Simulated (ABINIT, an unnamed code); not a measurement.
# SiC (Moissanite 3C): elastic constants by linear response

Aim: elastic and dielectric response of SiC (Moissanite 3C).

Method: DFT LDA, scalar-relativistic, plane waves, PseudoDojo norm-conserving pseudopotentials, in ABINIT 10.8.3.

**What experiment says.**

For SiC, 3C polytype (zincblende) (single crystals from silicon oxide and carbon black reaction at 2800 K, annealed in air), “On melting of silicon carbide under pressure” (2012, arxiv:1210.3244) quotes earlier work: lattice constant a (a of cubic 3C-SiC starting crystals) 4.357 Å [Starting-material characterisation; no method, uncertainty or temperature given].

For SiC, 3C (beta, cubic zinc blende) (literature average; scatter up to 0.2), “Infrared properties of SiC particles” (1999, arxiv:astro-ph/9903031) quotes earlier work: ε∞ (high-frequency dielectric constant) 6.49 [average of published experimental values; polytype label garbled in the row, 3C inferred …].

For SiC, 3C zinc blende (undoped polycrystalline, with stacking faults), “Role of Spin, Phonon and Plasmon Dynamics on Ferromagnetism in Cr doped 3C-SiC” (2018, arxiv:1810.03146) gives, by Raman scattering, 488 nm: Raman mode (TO at Gamma) 796 cm⁻¹ [overlaps with a disorder-induced band at 789 cm-1; sample has stacking faults …].

“Optical properties of silicon carbide for astrophysical applications I. New laboratory infrared reflectance spectra and optical constants” (2008, arxiv:0803.1210) reports for SiC, 3C (zinc blende), by FTIR reflectance, classical dispersion analysis (high-purity CVD 3C-SiC wafer, 292 K): infrared mode (TO at Gamma) about 797.5 cm⁻¹ [TO position from reflectance band and dispersion fit; imperfect surface polish].

Report form: the programs' logs are mostly left out.

## Step 1: The starting structure

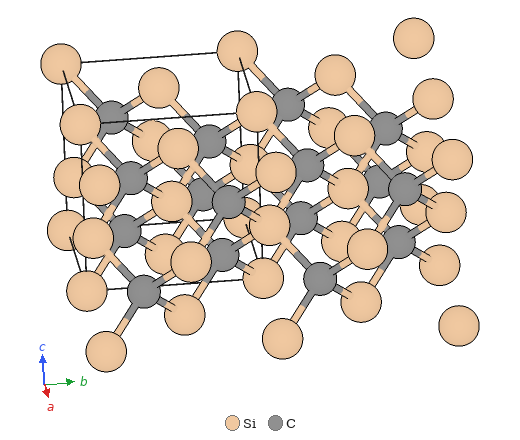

Start, viewed slightly off an axis; silicon light orange, carbon grey. 2×2×1 cells are drawn. This picture shows the conventional cell, with its axes. Bonds to atoms that aren't drawn are left out. Some periodic images of atoms are drawn too.

As a file:

```cif
data_structure
_symmetry_space_group_name_H-M 'F-43m'
_symmetry_Int_Tables_number 216
_cell_length_a 4.3580
_cell_length_b 4.3580
_cell_length_c 4.3580
_cell_angle_alpha 90.000
_cell_angle_beta 90.000
_cell_angle_gamma 90.000
_cell_volume 82.77
loop_
_atom_site_label
_atom_site_type_symbol
_atom_site_symmetry_multiplicity
_atom_site_Wyckoff_symbol
_atom_site_fract_x
_atom_site_fract_y
_atom_site_fract_z
_atom_site_occupancy
Si1 Si 4 a 0.00000 0.00000 0.00000 1
C1 C 4 d 0.25000 0.25000 0.75000 1
```

## Step 2: A first look

A first run with smearing and empty bands tells whether the crystal has a gap, which decides between fixed occupations and smearing later on.

The input, probe.abi:

```
# ground state
tolvrs 1.0d-08
prtden 1
prtwf 1

# basis, mesh and filling
ecut 48.0
ecutsm 3.0
ngkpt 8 8 8
nshiftk 1
shiftk 0.0 0.0 0.0
istwfk *1
occopt 7
tsmear 0.005
nband 9
nstep 100
diemac 9.0
prtebands 0
prtgsr 0
useylm 1

# cell and atoms
acell 5.82332589 5.82332589 5.82332589
rprim 
    -0.7071067812 0.0 0.7071067812
    0.0 0.7071067812 0.7071067812
    -0.7071067812 0.7071067812 0.0
ntypat 2
znucl 14 6
natom 2
typat 1 2
xred 
    0.0 0.0 0.0
    0.25 0.25 0.25
pp_dirpath "./pseudo"
pseudos "Si.upf, C.upf"
```

Started as:

```
> OMP_NUM_THREADS=1 mpirun -n 4 abinit probe.abi > probe.log
```

This step gave:

* volume per atom: 10.35 Å³
* pressure: -4.871 GPa
* gap on the k-mesh: 1.328 eV

A gap of 1.3 eV opens on this mesh, so the crystal is taken as an insulator.

## Step 3: Relaxation

The harmonic expansion needs vanishing forces, and a free crystal bears no stress, so cell and atoms are brought to rest. Stress is more sensitive to the basis than forces are: the last 3 Ha under the cutoff are smoothed with ecutsm.

The input, relax.abi:

```
# relaxation
ionmov 2
optcell 2
dilatmx 1.08
ntime 40
tolmxf 1.0d-05
tolvrs 1.0d-14
prtwf 0
prtden 0
chksymtnons 0

# basis, mesh and filling
ecut 48.0
ecutsm 3.0
ngkpt 10 10 10
nshiftk 1
shiftk 0.0 0.0 0.0
istwfk *1
occopt 1
nband 4
nstep 100
diemac 9.0
prtebands 0
prtgsr 0
useylm 1

# cell and atoms
acell 5.82332589 5.82332589 5.82332589
rprim 
    -0.7071067812 0.0 0.7071067812
    0.0 0.7071067812 0.7071067812
    -0.7071067812 0.7071067812 0.0
ntypat 2
znucl 14 6
natom 2
typat 1 2
xred 
    0.0 0.0 0.0
    0.25 0.25 0.25
pp_dirpath "./pseudo"
pseudos "Si.upf, C.upf"
```

Started as:

```
> OMP_NUM_THREADS=1 mpirun -n 4 abinit relax.abi > relax.log
```

Step by step:

```csv
step,energy less that of the first step (eV),largest force (eV/Å),volume (Å³)
1,0.0000,0.0000,20.69
2,-0.0063,0.0000,20.38
3,-0.0071,0.0000,20.23
4,-0.0071,0.0000,20.24
```

```csv
"conventional cell, symmetrised",before,after,change
a (Å),4.358,4.326,-0.7 %
b (Å),4.358,4.326,-0.7 %
c (Å),4.358,4.326,-0.7 %
volume (Å³/atom),10.35,10.12,-2.2 %
```

Final coordinates:

```
Si C
1.0
    -2.16286    0.00000    2.16286
     0.00000    2.16286    2.16286
    -2.16286    2.16286    0.00000
Si C
1 1
Direct
  0.00000 0.00000 0.00000
  0.25000 0.25000 0.25000
```

Read from the output:

- volume per atom: 10.12 Å³
- pressure: -3.34e-4 GPa

The volume changes by -2.2 % in this run and stands -2.2 % from the first cell.

## Step 4: Ground state

First-order wavefunctions inherit every error of the ground state, hence the very tight tolvrs. The mesh is shifted off Γ, since shifted meshes converge sums over the zone faster. ecutsm smooths the kinetic energy at the cutoff, which the strain response needs since the basis changes with the cell.

The input, gs.abi:

```
# ground state
tolvrs 1.0d-16
prtden 1
prtwf 1

# basis, mesh and filling
ecut 48.0
ecutsm 3.0
ngkpt 8 8 8
nshiftk 4
shiftk 
    0.5 0.5 0.5
    0.5 0.0 0.0
    0.0 0.5 0.0
    0.0 0.0 0.5
istwfk *1
occopt 1
nband 4
nstep 100
diemac 9.0
prtebands 0
prtgsr 0
useylm 1

# cell and atoms
acell 5.780195898 5.780195898 5.780195898
rprim 
    -0.7071067812 0.0 0.7071067812
    0.0 0.7071067812 0.7071067812
    -0.7071067812 0.7071067812 0.0
ntypat 2
znucl 14 6
natom 2
typat 1 2
xred 
    0.0 0.0 0.0
    0.25 0.25 0.25
pp_dirpath "./pseudo"
pseudos "Si.upf, C.upf"
```

Started as:

```
> OMP_NUM_THREADS=1 mpirun -n 4 abinit gs.abi > gs.log
```

This step gave:

- pressure: -0.001839 GPa

The cell stands at -0.0018 GPa, close enough for phonons.

## Step 5: Empty bands

Empty bands on the ground state's density check that the gap assumed so far is there in this cell.

The input, gap.abi:

```
# empty bands on the ground state's density
iscf -2
getden_filepath "gso_DEN"
tolwfr 1.0d-12
nbdbuf 2
prtwf 0

# basis, mesh and filling
ecut 48.0
ecutsm 3.0
ngkpt 12 12 12
nshiftk 1
shiftk 0.0 0.0 0.0
istwfk *1
occopt 1
nband 8
nstep 100
diemac 9.0
prtebands 0
prtgsr 0
useylm 1

# cell and atoms
acell 5.780195898 5.780195898 5.780195898
rprim 
    -0.7071067812 0.0 0.7071067812
    0.0 0.7071067812 0.7071067812
    -0.7071067812 0.7071067812 0.0
ntypat 2
znucl 14 6
natom 2
typat 1 2
xred 
    0.0 0.0 0.0
    0.25 0.25 0.25
pp_dirpath "./pseudo"
pseudos "Si.upf, C.upf"
```

Started as:

```
> OMP_NUM_THREADS=1 mpirun -n 4 abinit gap.abi > gap.log
```

Numbers from this step:

```
gap on the k-mesh : 1.311 eV
```

In this cell the gap on the mesh is 1.3 eV, indirect (smallest direct 4.6 eV), so fixed occupations hold.

## Step 6: Linear response at Γ

The derivative of the wavefunctions by k comes first, since the response to a field is built on it; then the field and the displacements that symmetry doesn't supply are solved at q = 0. Strain perturbations add the elastic and piezoelectric tensors.

It reads the wavefunctions written in step 4.

The input, dfpt_gamma.abi:

```
ndtset 2

# common to the responses
getwfk_filepath "gso_WFK"
kptopt 2
nqpt 1
qpt 0.0 0.0 0.0
asr 0
chneut 0

# d/dk
rfelfd1 2
rfdir1 1 1 1
iscf1 -3
tolwfr1 1.0d-20

# displacements, field, strain
rfphon2 1
rfatpol2 1 2
rfdir2 1 1 1
rfelfd2 3
getddk2 1
rfstrs2 3
tolvrs2 1.0d-10
prtwf2 0

# basis, mesh and filling
ecut 48.0
ecutsm 3.0
ngkpt 8 8 8
nshiftk 4
shiftk 
    0.5 0.5 0.5
    0.5 0.0 0.0
    0.0 0.5 0.0
    0.0 0.0 0.5
istwfk *1
occopt 1
nband 4
nstep 100
diemac 9.0
prtebands 0
prtgsr 0
useylm 1

# cell and atoms
acell 5.780195898 5.780195898 5.780195898
rprim 
    -0.7071067812 0.0 0.7071067812
    0.0 0.7071067812 0.7071067812
    -0.7071067812 0.7071067812 0.0
ntypat 2
znucl 14 6
natom 2
typat 1 2
xred 
    0.0 0.0 0.0
    0.25 0.25 0.25
pp_dirpath "./pseudo"
pseudos "Si.upf, C.upf"
```

Started as:

```
> OMP_NUM_THREADS=1 mpirun -n 4 abinit dfpt_gamma.abi > dfpt_gamma.log
```

Numbers from this step:

```yaml
miss_of_the_charge_sum_rule: 6.38e-5 e
largest_acoustic_frequency_at_the_zone_centre_before_the_sum_rule: 0.37 cm⁻¹
highest_optical_zone_centre_mode_no_lo_to_term: 798.0 cm⁻¹
lowest_optical_zone_centre_mode: 798.0 cm⁻¹
mean_high_frequency_dielectric_constant: 6.87
largest_born_charge_in_size_third_of_the_trace: 2.722 e
```

Born charge (rows field, columns displacement), before the sum rule (e), principal values of the symmetric part by kind of site:

```csv
atom,atoms with these values,low,middle,high,mean
Si1,1,2.72,2.72,2.72,2.72
C2,1,-2.72,-2.72,-2.72,-2.72
```

In full for C2:

```
-2.72  0.00  0.00
 0.00 -2.72  0.00
 0.00  0.00 -2.72
```

High-frequency dielectric tensor:

```
6.87 0.00 0.00
0.00 6.87 0.00
0.00 0.00 6.87
```

The acoustic modes at Γ come out as far as 0.4 cm⁻¹ from zero, where they should vanish, a small numerical error; the Born charges miss their sum rule by 6.4e-5 e, which is good.

## Step 7: Zone-centre analysis

anaddb reads the merged derivatives, imposes the acoustic sum rule and charge neutrality, and adds the LO-TO term along chosen directions. Relaxed-ion constants follow from the clamped ones, the internal strain and the force constants.

The input, anaddb.abi:

```
ddb_filepath "gamma_DDB"
output_file "anaddb.abo"
outdata_prefix "anaddb"
asr 1
chneut 1
enunit 2
eivec 1
nph1l 1
qph1l 0.0 0.0 0.0 1.0
dieflag 3
nph2l 3
qph2l 
    1.0 0.0 0.0 0.0
    0.0 0.0 1.0 0.0
    1.0 1.0 1.0 0.0
elaflag 3
instrflag 1
piezoflag 3
```

The input, mrgddb.in:

```
gamma_DDB
merged
2
dfpt_gammao_DS2_DDB
gso_DDB
```

Started as:

```
> mrgddb < mrgddb.in > mrgddb.log
> OMP_NUM_THREADS=1 anaddb anaddb.abi > anaddb.log
```

This step gave:

| Property | Result |
| --- | --- |
| miss of the charge sum rule | 6.40e-5 e |
| mean static dielectric constant | 10.23 |
| highest mode moved by the LO-TO term | 973.9 cm⁻¹ |

No LO-TO term; unit eigenvectors of the mass-weighted matrix, from anaddb's displacements. Modes at Γ, with each element's share of the kinetic energy:

```csv
mode,frequency (cm⁻¹),symmetry,Si %,C %
1,0.0,acoustic,70,30
2,0.0,acoustic,70,30
3,0.0,acoustic,70,30
4,798.0,T2,30,70
5,798.0,T2,30,70
6,798.0,T2,30,70
```

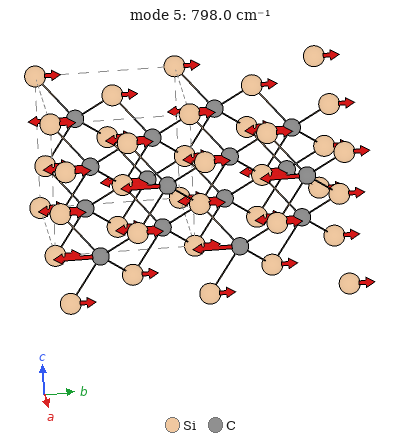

Displacement patterns of mode 5 at Γ; arrows are exaggerated. Bonds to atoms that aren't drawn are left out. 2×2×1 conventional cells are drawn. Some periodic images of atoms are drawn too.

Trace of the oscillator strength, degenerate modes summed. Lines of the infrared spectrum (strongest = 100):

```csv
position (cm⁻¹),lines merged,"IR intensity, relative"
798,3,100
```

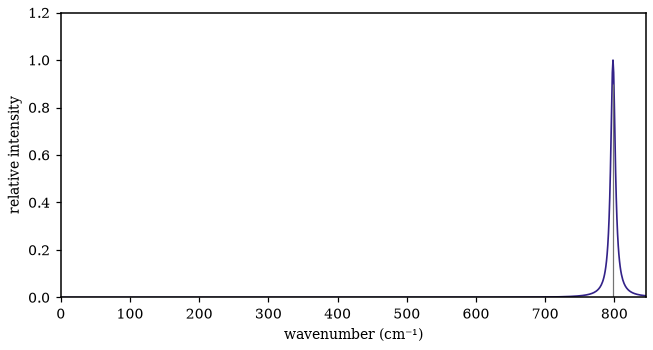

The infrared spectrum, broadened with Lorentzians of width 8 cm⁻¹; bars mark the lines.

Static dielectric tensor (ions relaxed, fixed cell):

```
10.23  0.00  0.00
 0.00 10.23  0.00
 0.00  0.00 10.23
```

C, clamped ions (GPa):

```
403.4 140.7 140.7   0.0   0.0   0.0
140.7 403.4 140.7   0.0   0.0   0.0
140.7 140.7 403.4   0.0   0.0   0.0
  0.0   0.0   0.0 284.6   0.0   0.0
  0.0   0.0   0.0   0.0 284.6   0.0
  0.0   0.0   0.0   0.0   0.0 284.6
```

C, relaxed ions (GPa):

```
403.4 140.7 140.7   0.0   0.0   0.0
140.7 403.4 140.7   0.0   0.0   0.0
140.7 140.7 403.4   0.0   0.0   0.0
  0.0   0.0   0.0 254.5   0.0   0.0
  0.0   0.0   0.0   0.0 254.5   0.0
  0.0   0.0   0.0   0.0   0.0 254.5
```

Piezoelectric e, clamped ions (C/m²). Tensor:

```csv
field along,xx,yy,zz,yz,xz,xy
x,0,0,0,0.9051,0,0
y,0,0,0,0,0.9051,0
z,0,0,0,0,0,0.9051
```

Piezoelectric e, relaxed ions (C/m²). Tensor:

```csv
field along,xx,yy,zz,yz,xz,xy
x,0,0,0,-0.0423,0,0
y,0,0,0,0,-0.0423,0
z,0,0,0,0,0,-0.0423
```

The rule moves no optical mode by more than 0.1 cm⁻¹.

## Step 8: Sum rules set otherwise (asr 0)

Without the rule the raw error of the acoustic modes shows.

anaddb.abi: that of step 7 with these lines changed.

```diff
@@ -3,4 +3,4 @@
 outdata_prefix "anaddb"
-asr 1
-chneut 1
+asr 0
+chneut 0
 enunit 2
```

mrgddb.in is that of step 7.

Zone-centre frequencies as printed; negative means imaginary. Modes:

```csv
mode,frequency (cm⁻¹)
1,0.37
2,0.37
3,0.37
4,798
5,798
6,798
```

## Step 9: Finite strains in the unnamed code

Finite strains of the cell give the same constants by another road.

This step: DFT LDA, scalar-relativistic, plane waves, PseudoDojo norm-conserving pseudopotentials (unnamed code).

The input, input.yaml:

```yaml
crystal:
  lattice:
    - [-2.1628614131, 0.0, 2.1628614131]
    - [0.0, 2.1628614131, 2.1628614131]
    - [-2.1628614131, 2.1628614131, 0.0]
  atoms:
    - { symbol: Si, position: [0.0, 0.0, 0.0] }
    - { symbol: C, position: [0.25, 0.25, 0.25] }
kpoints:
  mp_grid: { grid: [12, 12, 12] }
hamiltonian:
  xc: lda
  pseudopotentials: { kind: nc, accuracy: standard }
scf:
  occupations: { method: fixed }
output:
  forces: true
  stress: true
  eigenvalues: true
basis:
  ecutwfc: 1306.147
elastic:
  mode: relaxed_ion
```

Started as:

```
> dft run input.yaml --threads 4 --pin off --max-ram 8192MiB --backend cpu --events-out ev --progress --plain --runs-dir out
```

The job ended after 2 min (4 threads; peak memory 0.59 GiB; 7.3 min of CPU time).

Read from the output:

| Property | Result |
| --- | --- |
| pressure | -0.001443 GPa |

The Voigt bulk modulus by finite strains is 228.2 GPa.

## Step 10: The two compared

The two runs side by side. Further quantities:

```csv
quantity,ABINIT,unnamed code
C11 (GPa),403.4,403.4
C12 (GPa),140.7,140.7
C13 (GPa),140.7,140.7
C22 (GPa),403.4,403.4
C23 (GPa),140.7,140.7
C33 (GPa),403.4,403.4
C44 (GPa),254.5,254.5
C55 (GPa),254.5,254.5
C66 (GPa),254.5,254.5
```

## Step 11: Results

```yaml
space_group_after_relaxation: F-43m
volume_per_atom: 10.1 Å³
highest_optical_zone_centre_mode_no_lo_to_term: 798.0 cm⁻¹
highest_mode_moved_by_the_lo_to_term: 973.9 cm⁻¹
mean_high_frequency_dielectric_constant: 6.87
largest_born_charge_in_size_third_of_the_trace: 2.72 e
mean_static_dielectric_constant: 10.2
c11_c33_c44_c12_relaxed_ions: 403.4, 403.4, 254.5, 140.7 GPa
imaginary_optical_modes_at_the_zone_centre_no_q_mesh_in_this_session: none
```

In words: SiC (Moissanite 3C) has a bulk modulus of 228.2 GPa (Voigt mean, relaxed ions). Its largest piezoelectric constant is 0.042 C/m² in size. At the LDA level the optical modes of SiC (Moissanite 3C) at the zone centre (no LO-TO term) lie at 798 cm⁻¹. Along the directions run, the highest mode that the macroscopic field moves lies at 974 cm⁻¹. Lattice motion raises the mean dielectric constant from 6.87 to 10.23. Letting the ions relax under strain lowers the stiffness by up to 30 GPa. Strain response and finite strains agree within 0.0 % of the largest constant. The Lyddane-Sachs-Teller relation holds: (ωLO/ωTO)² is 1.49 and ε₀/ε∞ is 1.49. These are harmonic frequencies at zero temperature: anharmonic shifts and linewidths and thermal expansion are left out.

Computed beside measured:

| quantity | measured | LDA PseudoDojo norm-conserving, ABINIT |
| --- | --- | --- |
| lattice constant a (Å) | 4.357 | 4.326 (-0.7 %) |
| ε∞ (mean of the tensor) | 6.49 | 6.87 (+5.9 %) |
| Raman mode, TO at Gamma (cm⁻¹) | 796 | 798 (+0.3 %) |
| infrared mode, TO at Gamma (cm⁻¹) | 797.5 | 798 (+0.1 %) |

Measured values from arxiv:1210.3244 (2012), arxiv:astro-ph/9903031 (1999), arxiv:1810.03146 (2018) and arxiv:0803.1210 (2008).

Verdict: The lattice constant a is off by -0.7 %: fair agreement. The ε∞ is off by +5.9 %: good agreement. The Raman mode is off by +0.3 %: good agreement. The infrared mode is off by +0.1 %: good agreement. The grades are ours: good and fair within 0.7 and 1.5 % for the lattice constant a, 7 and 18 % for the ε∞, 3 and 7 % for the Raman mode and 3 and 7 % for the infrared mode. For lattice constants, Raman mode and infrared mode the calculation has a static lattice, without zero-point motion or thermal expansion (measured at up to 292 K).

[Host names and launcher messages were left out of these logs when they were recorded.]

[Logs are printed without paths, hosts, clocks, repeated set-up lines and the standing remarks that a program may print on its own settings, such as how far it seeks lower states.]

[Hosts, paths, dates, database ids (printed as entryN), source tags and the programs' standing remarks are cut or masked in the printed files.]
